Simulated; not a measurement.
# Zn on the Si site in SiO₂: how the atoms around it move

Zn on the Si site in SiO₂, a crystal with space group P3₁21: neutral, in a supercell of 72 atoms whose total spin moment was set to 2 μB. The atoms were relaxed with r²SCAN.

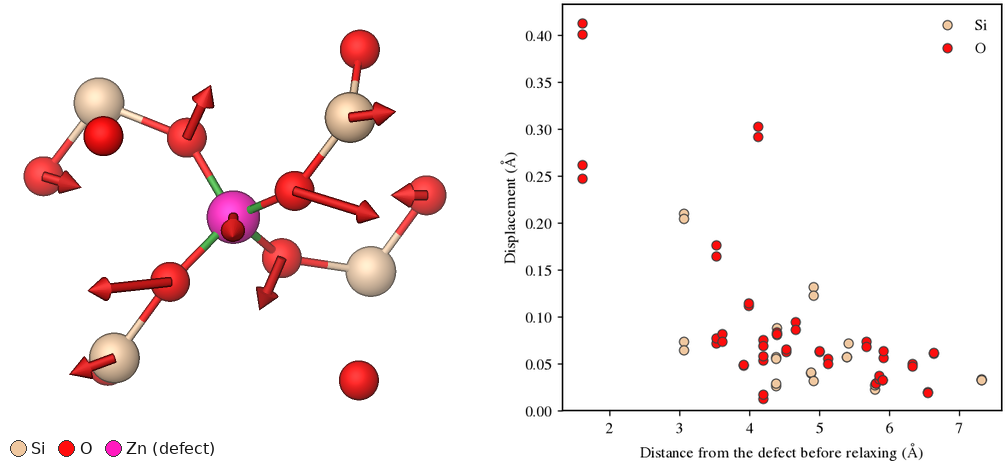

Left: the surroundings of the defect before relaxing, with arrows 4 times as long as the displacements. Right: how far each other atom moves.

The nearest neighbours of the Zn atom are four O. Their distance from it grows from 1.61 to 1.85 Å on average. They don't all do so alike: afterwards they lie between 1.82 and 1.88 Å away. Zn itself leaves the site's centre by 0.25 Å. The largest displacement of another atom is 0.41 Å; beyond 4.9 Å, half the shortest distance between a defect and its periodic image, no atom moves by more than 0.13 Å.

Run time: 7.6 min on 4 threads of Intel Xeon Platinum 8259CL at 2.50GHz (Skylake/Cascade Lake), shared host (relaxation of atoms, r2SCAN, spin-polarised, ZnSi23O48, 72 atoms, k-mesh 1×1×1, cutoff 500 eV).
